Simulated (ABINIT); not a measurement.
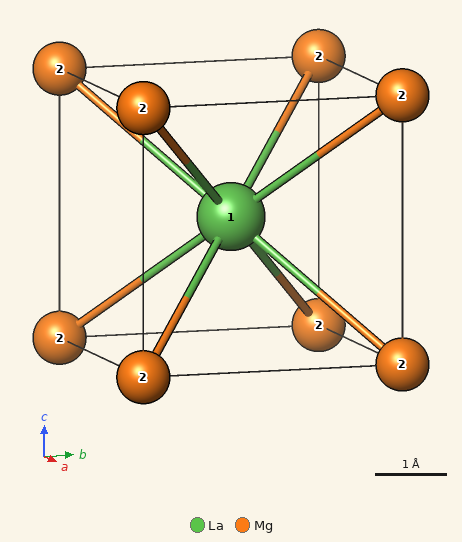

**Figure 1.** The structure (ball-and-stick view of the cell of the calculation, seen slightly off an axis; atoms are numbered from 1 in the order of the input). An atom can appear more than once, as a periodic image.

Positron calculation, with input and output: LaMg (part 1 of 2)

LaMg (Pm-3m, 2 atoms in the cell), computed with Kohn-Sham DFT of a periodic cell, LDA, JTH PAW LDA v2.0, no spin polarisation (ABINIT 10.8.3).

The structure derives from an entry of the Crystallography Open Database.

**Input file**
```
# Datasets
ndtset 2

# Pseudopotentials
pp_dirpath "./"
pseudos "La.LDA_PW-JTH.xml, Mg.LDA_PW-JTH.xml"

# Structure
acell 7.2929976962 7.2929976962 7.2929976962
rprim
     1.0000000000     0.0000000000     0.0000000000
     0.0000000000     1.0000000000     0.0000000000
     0.0000000000     0.0000000000     1.0000000000
ntypat 2
znucl 57 12
natom 2
typat 1 2
chkprim 0
chksymtnons 0
tolsym 1.0e-6
xred
            1/2            1/2            1/2
            0.0            0.0            0.0

# Plane-wave basis
ecut 20.0
pawecutdg 40.0
ecutsm 0.5

# Exchange and correlation
ixc 7

# SCF cycle
nstep 80

# Output
iomode 3
prteig 0
prtebands 0
prtwf 0

# Dataset 1: electrons
kptopt1 1
ngkpt1 5 5 5
nshiftk1 1
shiftk1 0.0 0.0 0.0
nband1 18
occopt1 4
tsmear1 0.136 eV
tolvrs1 1.0e-10
prtden1 1

# Dataset 2: positron in the electrons' density
positron2 1
ixcpositron2 1
getden2 1
kptopt2 0
nkpt2 1
kpt2 0.0 0.0 0.0
nband2 1
occopt2 2
occ2 1.0
posocc2 1.0
toldfe2 1.0e-7
nline2 10
nnsclo2 2
optforces2 0
optstress2 0
prtden2 0
```

Hardware: 1 thread of Arm Neoverse V1, 112 GiB of memory available, shared host.

Launched with:
```bash
abinit run.abi > log 2>&1
```

**What the program printed**
```
.Version 10.8.3 of ABINIT
 DATASET    1 : space group Pm -3 m (#221); Bravais cP (primitive cubic)
================================================================================
 Values of the parameters that define the memory need for DATASET  1.
     intxc =       0    ionmov =       0      iscf =      17    lmnmax =      32
     lnmax =       8     mgfft =      30  mpssoang =       4    mqgrid =    3001
     natom =       2  nloc_mem =       2    nspden =       1   nspinor =       1
    nsppol =       1      nsym =      48    n1xccc =       1    ntypat =       2
    occopt =       4   xclevel =       1
       mpw =        1679          nfft =       27000          nkpt =          10
 PAW method is used; the additional fine FFT grid is defined by:
   mgfftf=        45    nfftf =     91125
================================================================================
================================================================================

 DATASET    2 : space group Pm -3 m (#221); Bravais cP (primitive cubic)
================================================================================
 Values of the parameters that define the memory need for DATASET  2.
     intxc =       0    ionmov =       0      iscf =      17    lmnmax =      32
     lnmax =       8     mgfft =      30  mpssoang =       4    mqgrid =    3001
     natom =       2  nloc_mem =       2    nspden =       1   nspinor =       1
    nsppol =       1      nsym =      48    n1xccc =       1    ntypat =       2
    occopt =       2   xclevel =       1
       mpw =         824          nfft =       27000          nkpt =           1
 PAW method is used; the additional fine FFT grid is defined by:
   mgfftf=        45    nfftf =     91125
================================================================================
================================================================================

--------------------------------------------------------------------------------
------------- Echo of variables that govern the present computation ------------
--------------------------------------------------------------------------------
 -outvars: echo values of preprocessed input variables --------
            acell      7.2929976962E+00  7.2929976962E+00  7.2929976962E+00 Bohr
              amu      1.38905500E+02  2.43050000E+01
          chkprim           0
      chksymtnons           0
             ecut      2.00000000E+01 Hartree
           ecutsm      5.00000000E-01 Hartree
           getden1          0
           getden2          1
              ixc           7
           jdtset        1    2
           kptopt1          1
           kptopt2          0
         kptrlatt        5    0    0      0    5    0      0    0    5
          kptrlen1     3.64649885E+01
          kptrlen2     3.00000000E+01
            natom           2
            nband1         18
            nband2          1
           ndtset           2
            ngfft          30      30      30
          ngfftdg          45      45      45
             nkpt1         10
             nkpt2          1
            nline1          4
            nline2         10
           nnsclo1          0
           nnsclo2          2
            nstep          80
             nsym          48
           ntypat           2
           occopt1          4
           occopt2          2
        optforces1          2
        optforces2          0
        optstress1          1
        optstress2          0
        pawecutdg      4.00000000E+01 Hartree
         positron1          0
         positron2          1
           prtden1          1
           prtden2          0
        prtebands           0
           prteig           0
            prtwf           0
           shiftk1     0.00000000E+00  0.00000000E+00  0.00000000E+00
           shiftk2     5.00000000E-01  5.00000000E-01  5.00000000E-01
          spgroup         221
           toldfe1     0.00000000E+00 Hartree
           toldfe2     1.00000000E-07 Hartree
           tolsym      1.00000000E-06
           tolvrs1     1.00000000E-10
           tolvrs2     0.00000000E+00
           tsmear1     4.99790782E-03 Hartree
           tsmear2     1.00000000E-02 Hartree
            typat      1  2
           useylm           1
           xangst      1.9296440887E+00  1.9296440887E+00  1.9296440887E+00
                       0.0000000000E+00  0.0000000000E+00  0.0000000000E+00
            xcart      3.6464988481E+00  3.6464988481E+00  3.6464988481E+00
                       0.0000000000E+00  0.0000000000E+00  0.0000000000E+00
             xred      5.0000000000E-01  5.0000000000E-01  5.0000000000E-01
                       0.0000000000E+00  0.0000000000E+00  0.0000000000E+00
            znucl       57.00000   12.00000

================================================================================

 chkinp: Checking input parameters for consistency, jdtset=   1.

 chkinp: Checking input parameters for consistency, jdtset=   2.

================================================================================
== DATASET  1 ==================================================================

--- !DatasetInfo
iteration_state: {dtset: 1, }
dimensions: {natom: 2, nkpt: 10, mband: 18, nsppol: 1, nspinor: 1, nspden: 1, mpw: 1679, }
cutoff_energies: {ecut:  20.0, pawecutdg:  40.0, }
electrons: {nelect:   2.10000000E+01, charge:   0.00000000E+00, occopt:   4.00000000E+00, tsmear:   4.99790782E-03, }
meta: {optdriver: 0, ionmov: 0, optcell: 0, iscf: 17, paral_kgb: 0, }
...

 Exchange-correlation functional for the present dataset will be:
  LDA: Perdew-Wang 92 LSD fit to Ceperley-Alder data - ixc=7
  J.P.Perdew and Y.Wang, PRB 45, 13244 (1992)

 Real(R)+Recip(G) space primitive vectors, cartesian coordinates (Bohr,Bohr^-1):
 R(1)=  7.2929977  0.0000000  0.0000000  G(1)=  0.1371178  0.0000000  0.0000000
 R(2)=  0.0000000  7.2929977  0.0000000  G(2)=  0.0000000  0.1371178  0.0000000
 R(3)=  0.0000000  0.0000000  7.2929977  G(3)=  0.0000000  0.0000000  0.1371178
 Unit cell volume ucvol=  3.8789862E+02 bohr^3
 Angles (23,13,12)=  9.00000000E+01  9.00000000E+01  9.00000000E+01 degrees

 Coarse grid specifications (used for wave-functions):

 getcut: wavevector=  0.0000  0.0000  0.0000  ngfft=  30  30  30
         ecut(hartree)=     20.000   => boxcut(ratio)=   2.04331

 Fine grid specifications (used for densities):

 getcut: wavevector=  0.0000  0.0000  0.0000  ngfft=  45  45  45
         ecut(hartree)=     40.000   => boxcut(ratio)=   2.11910

--- Pseudopotential description ------------------------------------------------
- pspini: atom type   1  psp file is ./La.LDA_PW-JTH.xml
 Pseudopotential format is: paw10
 basis_size (lnmax)=  8 (lmn_size= 32), orbitals=   0   0   1   1   2   2   3   3
 Spheres core radius: rc_sph= 2.51647158
 Shapefunction is SIN type: shapef(r)=[sin(pi*r/rshp)/(pi*r/rshp)]**2
 Radius for shape functions =  1.95079210
 Compensation charge density is not taken into account in XC energy/potential

- pspini: atom type   2  psp file is ./Mg.LDA_PW-JTH.xml
 Pseudopotential format is: paw10
 basis_size (lnmax)=  4 (lmn_size=  8), orbitals=   0   0   1   1
 Spheres core radius: rc_sph= 1.90157919
 Shapefunction is SIN type: shapef(r)=[sin(pi*r/rshp)/(pi*r/rshp)]**2
 Radius for shape functions =  1.70710089
 Compensation charge density is not taken into account in XC energy/potential

   1.56922408E+03                                ecore*ucvol(ha*bohr**3)
--------------------------------------------------------------------------------

================================================================================

--- !BeginCycle
iteration_state: {dtset: 1, }
solver: {iscf: 17, nstep: 80, nline: 4, wfoptalg: 10, }
tolerances: {tolvrs: 1.00E-10, }
...

     iter   Etot(hartree)      deltaE(h)  residm     nres2
 ETOT  1  -92.978323533868    -9.298E+01 7.521E+00 3.374E+01
 ETOT  2  -95.892375491314    -2.914E+00 2.054E-01 2.619E+01
 ETOT  3  -95.751772867404     1.406E-01 2.678E-02 9.257E+00
 ETOT  4  -95.695950483040     5.582E-02 1.217E-02 2.040E+00
 ETOT  5  -95.682624779812     1.333E-02 1.424E-02 3.271E-01
 ETOT  6  -95.680074819248     2.550E-03 1.739E-02 4.257E-04
 ETOT  7  -95.680149020295    -7.420E-05 2.806E-02 3.386E-04
 ETOT  8  -95.680148336362     6.839E-07 1.313E-03 2.544E-04
 ETOT  9  -95.680146563650     1.773E-06 3.621E-04 7.577E-06
 ETOT 10  -95.680146606226    -4.258E-08 3.586E-04 2.021E-06
 ETOT 11  -95.680146602271     3.955E-09 9.713E-05 6.625E-08
 ETOT 12  -95.680146602696    -4.246E-10 7.859E-05 1.743E-09
 ETOT 13  -95.680146602716    -2.066E-11 2.907E-05 3.432E-10
 ETOT 14  -95.680146602712     4.505E-12 2.539E-05 3.833E-11

 At SCF step   14       nres2   =  3.83E-11 < tolvrs=  1.00E-10 =>converged.

 Cartesian components of stress tensor (hartree/bohr^3)
  sigma(1 1)=  4.08425000E-06  sigma(3 2)=  0.00000000E+00
  sigma(2 2)=  4.08425000E-06  sigma(3 1)=  0.00000000E+00
  sigma(3 3)=  4.08425000E-06  sigma(2 1)=  0.00000000E+00

--- !ResultsGS
iteration_state: {dtset: 1, }
comment   : Summary of ground state results
lattice_vectors:
- [  7.2929977,   0.0000000,   0.0000000, ]
- [  0.0000000,   7.2929977,   0.0000000, ]
- [  0.0000000,   0.0000000,   7.2929977, ]
lattice_lengths: [   7.29300,    7.29300,    7.29300, ]
lattice_angles: [ 90.000,  90.000,  90.000, ] # degrees, (23, 13, 12)
lattice_volume:   3.8789862E+02
convergence: {deltae:  4.505E-12, res2:  3.833E-11, residm:  2.539E-05, diffor: null, }
etotal    :  -9.56801466E+01
entropy   :   0.00000000E+00
fermie    :   1.51993423E-01
cartesian_stress_tensor: # hartree/bohr^3
- [  4.08425000E-06,   0.00000000E+00,   0.00000000E+00, ]
- [  0.00000000E+00,   4.08425000E-06,   0.00000000E+00, ]
- [  0.00000000E+00,   0.00000000E+00,   4.08425000E-06, ]
pressure_GPa:  -1.2016E-01
xred      :
- [  5.0000E-01,   5.0000E-01,   5.0000E-01, La]
- [  0.0000E+00,   0.0000E+00,   0.0000E+00, Mg]
cartesian_forces: # hartree/bohr
- [ -0.00000000E+00,  -0.00000000E+00,  -0.00000000E+00, ]
- [ -0.00000000E+00,  -0.00000000E+00,  -0.00000000E+00, ]
force_length_stats: {min:   0.00000000E+00, max:   0.00000000E+00, mean:   0.00000000E+00, }
...

 Integrated electronic density in atomic spheres:
 ------------------------------------------------
 Atom  Sphere_radius  Integrated_density
    1        2.51647          7.93289730
    2        1.90158          8.26179797

================================================================================

 ----iterations are completed or convergence reached----

 Mean square residual over all n,k,spin=   41.879E-08; max=  25.394E-06
 reduced coordinates (array xred) for    2 atoms
       0.500000000000      0.500000000000      0.500000000000
       0.000000000000      0.000000000000      0.000000000000
 rms dE/dt=  0.0000E+00; max dE/dt=  0.0000E+00; dE/dt below (all hartree)
    1       0.000000000000      0.000000000000      0.000000000000
    2       0.000000000000      0.000000000000      0.000000000000

 cartesian coordinates (angstrom) at end:
    1      1.92964408868947     1.92964408868947     1.92964408868947
    2      0.00000000000000     0.00000000000000     0.00000000000000

 cartesian forces (hartree/bohr) at end:
    1     -0.00000000000000    -0.00000000000000    -0.00000000000000
    2     -0.00000000000000    -0.00000000000000    -0.00000000000000
 frms,max,avg= 0.0000000E+00 0.0000000E+00   0.000E+00  0.000E+00  0.000E+00 h/b
```

The ABINIT run behind this (2 atoms in its input) needed 15 s of wall time on one thread of Arm Neoverse V1. The machine was shared with other jobs.
